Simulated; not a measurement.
# Cs: electrical resistivity against temperature

Cs in the cubic space group Im3̄m; a = 6.159 Å. Computed with PBE: phonons by linear response on 3 × 3 × 3 wavevectors and couplings interpolated to a 12 × 12 × 12 mesh, at the computed lattice constants.

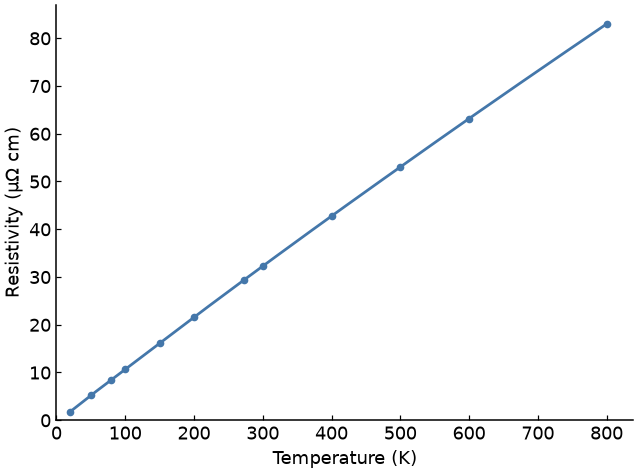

At 300 K scattering by phonons gives 32.3 μΩ cm. The measured resistivity of Cs is 21.0 μΩ cm, so the calculation is 54 % too high. Above room temperature the resistivity rises as T to the power 0.96, in proportion to T, as the number of phonons does. Between the two finest meshes of electron states the value at 300 K still changes by 9 %. Impurities, defects and surfaces, which add to the resistivity of a real sample, are left out.

Cost of the run (DFPT phonons and electron-phonon coupling, PBE, Cs, 1 atom, k-mesh 9×9×9, cutoff 420 eV, q-mesh 3×3×3, dense mesh 12×12×12): 3 min of wall time on 4 threads of Arm Neoverse V1, shared host.
